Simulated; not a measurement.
# Si (P6_3/mmc): cell relaxations under several functionals in Python

The task is cell relaxations under several functionals, for Si (P6_3/mmc).

This is Si in the hcp structure; at room conditions it is diamond.

Program: the Python package of the program. The levels of theory stand in the script. These are calculated values, not measurements.

## (1) Starting point

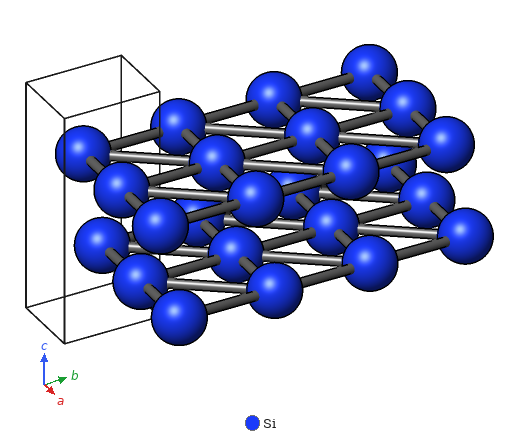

The structure that the script starts from, seen slightly off an axis (silicon blue). 3×4×1 cells are drawn. Atoms on cell faces are repeated.

No structure file is read: the coordinates are typed or built in the script.

## (2) The script

Input file si_lattice.py:

```python
'''Relaxed cell of Si under several functionals.'''

import dft
import numpy as np

K_SPACING = 0.22
SMEARING_WIDTH = 0.05
FORCE_TOL = 0.005

def edges_and_angles(cell):
    cell = np.asarray(cell)
    a, b, c = np.linalg.norm(cell, axis=1)
    cosines = cell[1] @ cell[2] / (b * c), cell[0] @ cell[2] / (a * c), cell[0] @ cell[1] / (a * b)
    return (a, b, c, *np.degrees(np.arccos(cosines)))


def main() -> None:
    cell = (
        dft.Lattice.from_parameters(2.444, 2.444, 4.152, alpha=90, beta=90, gamma=120)
        .space_group(194)
        .atom('Si', (1 / 3, 2 / 3, 0.25))
    )

    setup = (
        cell.calculation()
        .kpoints(spacing=K_SPACING)
        .occupations(dft.OccupationsMethod.COLD, width=SMEARING_WIDTH)
        .relax(cell=True, force_tolerance=FORCE_TOL)
    )

    levels = [('pbe', 'd3bj'), ('revpbe', 'd3bj'), ('pbe', 'none'), ('lda', 'none')]
    print('level            a       b       c    alpha   beta  gamma  V/atom  steps')
    for name, dispersion in levels:
        seen = []
        run = setup.functional(name, dispersion=dispersion).session().plan()
        out = run.execute(on_event=lambda e: seen.append(e) if e['event'] == 'relax_step' else None)
        cell = out.lattice.cell_ang
        label = name if dispersion == 'none' else f'{name}+{dispersion}'
        print('{:13s} {:7.4f} {:7.4f} {:7.4f} {:6.2f} {:6.2f} {:6.2f}'.format(label, *edges_and_angles(cell)), f'{abs(np.linalg.det(cell)) / len(out.lattice.sites):7.3f} {len(seen):5d}')


if __name__ == '__main__':
    main()
```

## (3) The input behind the calls

The engine receives this input (first run):

```yaml
crystal:
  lattice:
    a: 2.444
    b: 2.444
    c: 4.152
    alpha: 90.0
    beta: 90.0
    gamma: 120.0
  space_group: 194
  atoms:
    - { symbol: Si, position: [0.3333333333333333, 0.6666666666666666, 0.25] }
kpoints:
  mp_grid:
    kspacing: 0.22
hamiltonian:
  xc: pbe
  dispersion: d3bj
scf:
  occupations:
    method: cold
    width: 0.05
relax:
  f_tol: 0.005
  cell: {}
```

## (4) Launch

Command:

```console
> python si_lattice.py
```

The log of the run:

```text
level            a       b       c    alpha   beta  gamma  V/atom  steps
DeckWarning: basis.ecutwfc = 420 eV, auto-derived from the records' recommended cutoffs: set by Si (normal level)
pbe+d3bj       2.6181  2.6181  4.5446  90.00  90.00 120.00  13.489    10
revpbe+d3bj    2.5834  2.5834  4.4801  90.00  90.00 120.00  12.947    10
pbe            2.6635  2.6635  4.6912  90.00  90.00 120.00  14.411    10
lda            2.6308  2.6308  4.6202  90.00  90.00 120.00  13.847    12
```

(Warnings from the package without file and line.)

It took 30 s on 1 thread of Intel Xeon Platinum 8488C (Sapphire Rapids), shared host; peak memory 0.44 GiB.

## (5) The engine's runs

The 4 runs, in the order started:

| run | functional | dispersion | energy (eV/atom) | final volume (Å³/atom) | pressure (GPa) | SCF cycles in all | CPU time (s) |
| --- | --- | --- | --- | --- | --- | --- | --- |
| 1 | pbe | d3bj | -635.7480 | 13.49 | 0.01 | 40 | 7.7 |
| 2 | revpbe | d3bj | -638.3870 | 12.95 | 0.00 | 39 | 6.6 |
| 3 | pbe | none | -635.3036 | 14.41 | 0.02 | 41 | 6.7 |
| 4 | lda | none | -608.2285 | 13.85 | 0.00 | 48 | 7.8 |

Energies are free energies F = E - TS of the smeared occupations. Totals hang on method, basis and potentials, so only like runs compare.

## (6) Path of the relaxation of run 1

Step by step:

| step | energy from step 1 (eV/cell) | largest force component (eV/Å) | pressure (GPa) | volume (Å³) |
| --- | --- | --- | --- | --- |
| 1 | 0.0000 | 0.0000 | 40.53 | 21.48 |
| 2 | -0.3963 | 0.0000 | 18.82 | 23.65 |
| 3 | -0.5526 | 0.0000 | 4.59 | 25.91 |
| 4 | -0.5661 | 0.0000 | 0.82 | 26.73 |
| 5 | -0.5666 | 0.0000 | 0.06 | 26.92 |
| 6 | -0.5666 | 0.0000 | -0.04 | 26.94 |
| 7 | -0.5666 | 0.0000 | 0.00 | 26.93 |
| 8 | -0.5706 | 0.0000 | 0.18 | 26.93 |
| 9 | -0.5707 | 0.0000 | 0.01 | 26.98 |
| 10 | -0.5707 | 0.0000 | 0.01 | 26.98 |

Step 1 is the start. Steps 8, 10 each repeat the geometry before them on a plane-wave basis chosen anew, so the energy can jump there without any move.

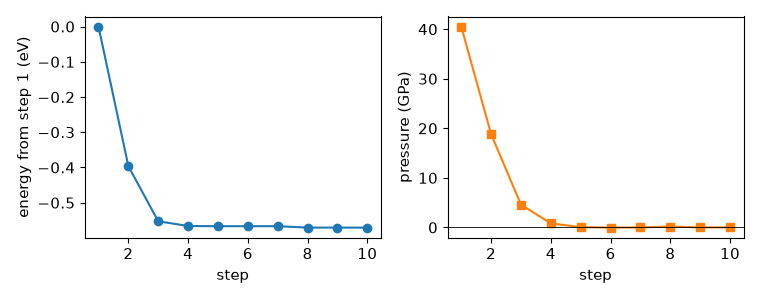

Energy and pressure along the relaxation.

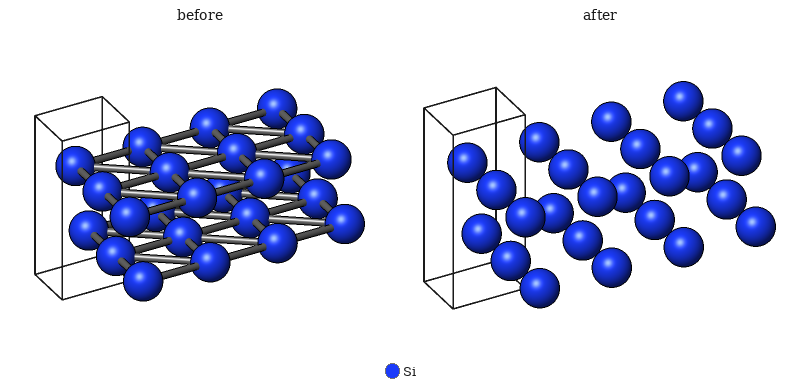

Before and after, at one scale.

|  | before | after | change |
| --- | --- | --- | --- |
| a (Å) | 2.444 | 2.618 | +7.1 % |
| b (Å) | 2.444 | 2.618 | +7.1 % |
| c (Å) | 4.152 | 4.545 | +9.5 % |
| volume (Å³/atom) | 10.74 | 13.49 | +25.6 % |
| shortest distance (Å) | 2.444 | 2.618 | +7.1 % |
| space group (0.01 Å) | P6_3/mmc | P6_3/mmc | same |

The run keeps the 24 symmetry operations of the start, so it could not have lowered the symmetry.

## (7) How the relaxation of run 4 went

The steps of the relaxation:

| step | E - E(step 1) (eV/cell) | largest force component (eV/Å) | pressure (GPa) | volume (Å³) |
| --- | --- | --- | --- | --- |
| 1 | 0.0000 | 0.0000 | 42.70 | 21.48 |
| 2 | -0.4397 | 0.0000 | 19.89 | 23.77 |
| 3 | -0.6172 | 0.0000 | 4.96 | 26.19 |
| 4 | -0.6338 | 0.0000 | 1.23 | 27.11 |
| 5 | -0.6372 | 0.0000 | 0.45 | 27.48 |
| 6 | -0.6364 | 0.0000 | -0.32 | 27.77 |
| 7 | -0.6374 | 0.0000 | 0.02 | 27.63 |
| 8 | -0.6376 | 0.0000 | -0.02 | 27.62 |
| 9 | -0.6376 | 0.0000 | 0.02 | 27.61 |
| 10 | -0.6446 | 0.0000 | 0.29 | 27.61 |
| 11 | -0.6446 | 0.0000 | 0.00 | 27.69 |
| 12 | -0.6447 | 0.0000 | 0.00 | 27.69 |

Step 1 is the start. Steps 10, 12 each repeat the geometry before them on a plane-wave basis chosen anew, so the energy can jump there without any move. Step 6 was tried and not accepted.

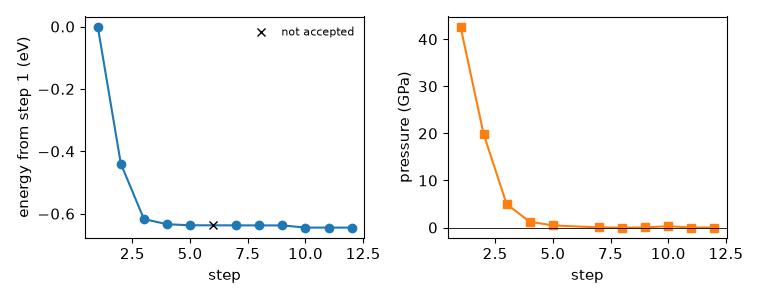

Energy and pressure along the relaxation.

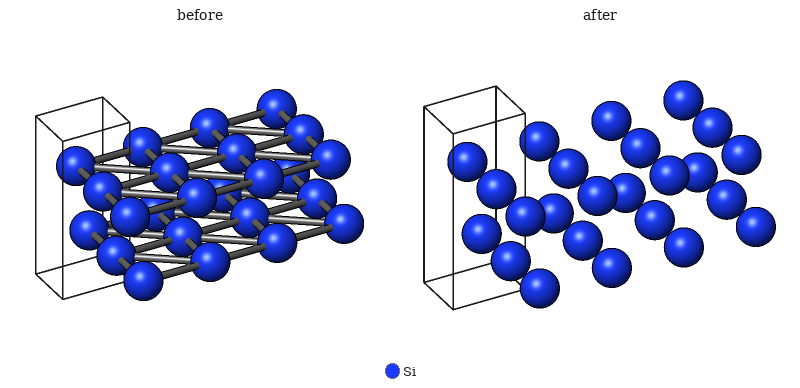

The structure before (left) and after (right) the relaxation, drawn at the same scale.

|  | before | after | change |
| --- | --- | --- | --- |
| a (Å) | 2.444 | 2.631 | +7.6 % |
| b (Å) | 2.444 | 2.631 | +7.6 % |
| c (Å) | 4.152 | 4.620 | +11.3 % |
| volume (Å³/atom) | 10.74 | 13.85 | +28.9 % |
| shortest distance (Å) | 2.444 | 2.631 | +7.6 % |
| space group (0.01 Å) | P6_3/mmc | P6_3/mmc | same |

Forces and stress were held to the start's 24 operations: a distortion of lower symmetry was not tested.

## (8) What came out

| quantity | value |
| --- | --- |
| runs compared | 4 |
| relaxed volume | 12.95 (revpbe d3bj) to 14.41 Å³/atom (pbe) |

In words: From smallest to largest: revPBE+D3BJ (12.95 Å³ an atom, +20.6 % against the start), PBE+D3BJ (13.49 Å³ an atom, +25.6 % against the start), LDA (13.85 Å³ an atom, +28.9 % against the start) and PBE (14.41 Å³ an atom, +34.2 % against the start). The spread is 11.3 % in volume. In run 1, the volume grew by 25.6 % over 7 moves, and the space group stayed P6_3/mmc. In run 4, over 8 moves the cell grew by 28.9 % in volume, and the space group stayed P6_3/mmc. Forces vanish by symmetry, so the ions can't move, and the end may be a saddle. The mesh is modest for a metal, so energies can be off by several to tens of meV an atom and pressures by half a GPa or more; differences at equal mesh fare better. This isn't the structure that Si takes at ambient conditions.
